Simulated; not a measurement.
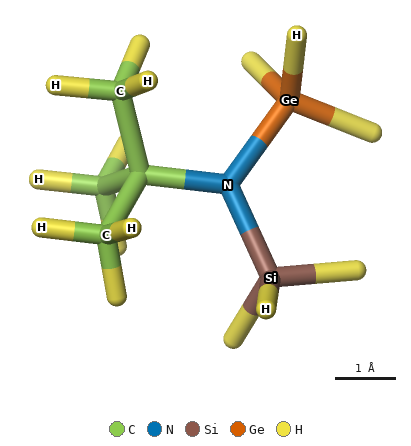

**Figure 1.** The input geometry (stick view, seen at a tilt). Sticks mark near contacts. Bond lengths as drawn: C–C 1.53 Å, C–H 1.09 Å, C–N 1.48 Å, Ge–H 1.53 to 1.54 Å, Ge–N 1.85 Å, H–Si 1.48 to 1.49 Å and N–Si 1.73 Å.

## Run report: C₄H₁₅GeNSi, single-point calculation

C₄H₁₅GeNSi, SMILES CC(C)(C)[N]([SiH3])[GeH3], computed with RKS r2SCANh-D4/def2-TZVPP.

The geometry comes from this level: PBE0-D4/def2-TZVP.

The input:
```yaml
crystal:
  periodic: [false, false, false]
  atoms:
    - {symbol: C, position_ang: [-0.695924, -1.737543, 0.305317]}
    - {symbol: C, position_ang: [-0.583019, -0.216725, 0.248048]}
    - {symbol: C, position_ang: [-1.635777, 0.331991, -0.714347]}
    - {symbol: C, position_ang: [-0.836216, 0.326445, 1.650840]}
    - {symbol: N, position_ang: [0.772748, 0.167490, -0.216395]}
    - {symbol: Si, position_ang: [1.631014, -0.828550, -1.334867]}
    - {symbol: Ge, position_ang: [1.398463, 1.862780, 0.182689]}
    - {symbol: H, position_ang: [-1.689629, -2.024815, 0.655854]}
    - {symbol: H, position_ang: [-0.559204, -2.192546, -0.680286]}
    - {symbol: H, position_ang: [0.046102, -2.159663, 0.986123]}
    - {symbol: H, position_ang: [-1.582454, 1.421790, -0.767341]}
    - {symbol: H, position_ang: [-1.478306, -0.064855, -1.719839]}
    - {symbol: H, position_ang: [-2.643710, 0.057434, -0.391677]}
    - {symbol: H, position_ang: [-0.074463, -0.029152, 2.348049]}
    - {symbol: H, position_ang: [-1.813747, -0.002947, 2.009891]}
    - {symbol: H, position_ang: [-0.839782, 1.419954, 1.670753]}
    - {symbol: H, position_ang: [2.827038, -0.069088, -1.777025]}
    - {symbol: H, position_ang: [0.819910, -1.177268, -2.539154]}
    - {symbol: H, position_ang: [2.094075, -2.117057, -0.748141]}
    - {symbol: H, position_ang: [1.811767, 1.963175, 1.663409]}
    - {symbol: H, position_ang: [2.615093, 2.121353, -0.713063]}
    - {symbol: H, position_ang: [0.306718, 2.917601, -0.090241]}
basis:
  gaussian: {orbitals: def2-TZVPP}
hamiltonian: {xc: {name: r2SCANh}, dispersion: d4}
output: {orbitals: {seedname: orbitals}}
```

Launched with:
```bash
dft run in.yaml --threads 4 --pin off --events-out ev --progress --plain --max-ram 66560MiB --backend cuda --devices 0, --max-vram 37GiB
```

The program's output:
```
Functional definition: r2SCANh
  name "r2SCANh"
  cite "Bursch, Neugebauer, Ehlert & Grimme, J. Chem. Phys. 156, 134105 (2022) doi:10.1063/5.0086040"
  cite "Furness, Kaplan, Ning, Perdew & Sun, J. Phys. Chem. Lett. 11, 8208 (2020) doi:10.1021/acs.jpclett.0c02405"
  cite "Furness, Kaplan, Ning, Perdew & Sun, J. Phys. Chem. Lett. 11, 9248 (2020) doi:10.1021/acs.jpclett.0c03077"
  parent r2scan
  parameter a = 0.1
  parameter k0 = 0.174
  parameter k1 = 0.065
  parameter a1 = 4.9479
  exchange = (1 - a)*r2scan_x(k0 = k0, k1 = k1, a1 = a1) + a*exact_x
  correlation = r2scan_c
2425 factors; their error is unknown
mean field evaluation 1: about -70259.9261 eV, gradient 8.8e1 eV
mean field evaluation 2: about -70221.1762 eV, gradient 1.5e2 eV
mean field evaluation 4: about -70276.4291 eV, gradient 9.3e0 eV
mean field evaluation 8: about -70276.6263 eV, gradient 2.6e-1 eV
mean field evaluation 16: about -70276.6900 eV, gradient 5.1e-4 eV
mean field -70276.69000418 eV, -2582.6207224021 hartree, gradient 7.8e-6 eV, S^2 0.000000; 0 other end points of the search recorded, 0 dependent functions left out
reference -70276.69001936 eV, -2582.6207229601 hartree; 46, 46 occupied and 409, 409 virtual orbitals, 2425 factors
Total energy: -70276.87745650 eV, -2582.6276111478 hartree
```

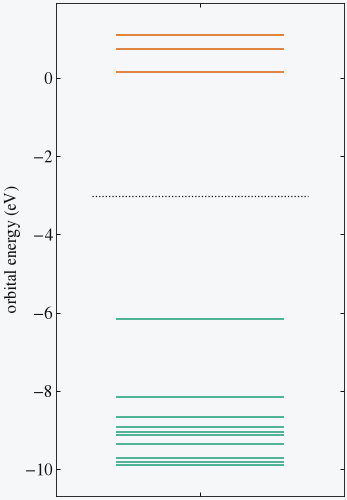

**Figure 2.** Orbital energies near the frontier; the dotted line parts filled from empty levels, and levels within 0.02 eV of each other stand side by side. Highest filled −6.17 eV, lowest empty 0.14 eV, 6.31 eV apart.

Summary:

```json
{"quantity": "outcome", "value": "converged"}
{"quantity": "total energy", "value": "−70276.8775 eV"}
{"quantity": "mean-field energy", "value": "−70276.6900 eV"}
{"quantity": "dispersion energy", "value": "−0.1874 eV"}
{"quantity": "SCF solution under orbital rotations", "value": "stable"}
{"quantity": "HOMO", "value": "−6.17 eV"}
{"quantity": "LUMO", "value": "0.14 eV"}
{"quantity": "hardware", "value": "4 CPU threads and a GPU, shared host"}
{"quantity": "wall time", "value": "5 s (CPU time 6.2 s)"}
{"quantity": "peak memory", "value": "0.97 GiB"}
```

Hardware: one NVIDIA H100 GPU, with 4 threads of AMD EPYC 7R13. The machine and GPU were shared, and the program was a development build.
